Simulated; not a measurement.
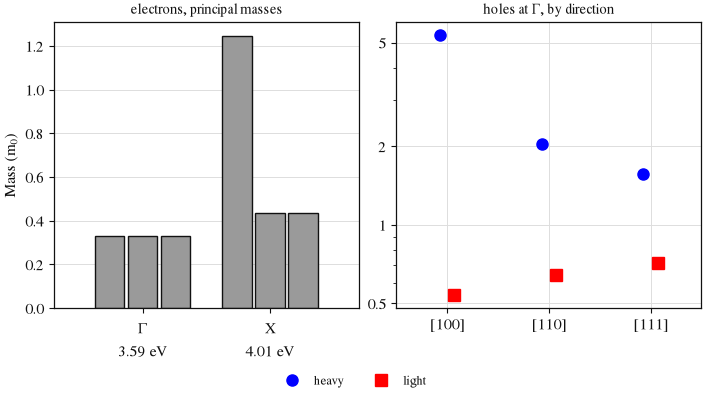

Effective masses at the band extrema of rocksalt CsI, space group Fm-3m (No. 225), 2 atoms in the primitive cell, in a cell relaxed beforehand (cubic a = 7.638 Å), in units of the free-electron mass, from finite differences of the levels. Left, the three principal masses of each conduction valley, with its energy above the valence top; right, the masses of the bands that meet at the valence top. Each mass comes from the mean inverse mass of a pair of spin states, which spin-orbit coupling splits away from the extremum where the crystal has no centre of inversion.

Method: PBEsol, all-electron LAPW, spin-orbit coupling, no magnetisation, 6×6×6 k mesh, fixed occupations.

What are the masses of the lowest valley?

It lies at Γ, 3.59 eV above the valence top, and is isotropic with m* = 0.331.

How do the hole masses depend on direction?

Along [100] 5.34 and 0.538; along [110] 2.04 and 0.642; along [111] 1.56 and 0.711. In the Luttinger form that is γ1 = 1.02, γ2 = 0.42 and γ3 = 0.19.

Not shown: a further valence band at Γ, 1.024 eV under the top.

```csv
valley,energy (eV),valleys,m1,m2,m3
Γ,3.59,1,0.331,0.331,0.331
X,4.01,3,1.25,0.435,0.435
```

LDA, GGA and most meta-GGA functionals understate gaps. The usual form of CsI is CsCl-type. An understated gap makes light masses too light.

A run of the calculation behind this (2 atoms in its input) took 28 s of wall time on one thread of Intel Xeon 6975P-C (Granite Rapids), with a peak memory of 0.45 GiB. Command: `dft run input.yaml --threads 1 --pin off --max-ram 3072MiB --backend cpu --events-out ev --progress --plain --runs-dir out`. The host was shared, and the program was a development build.
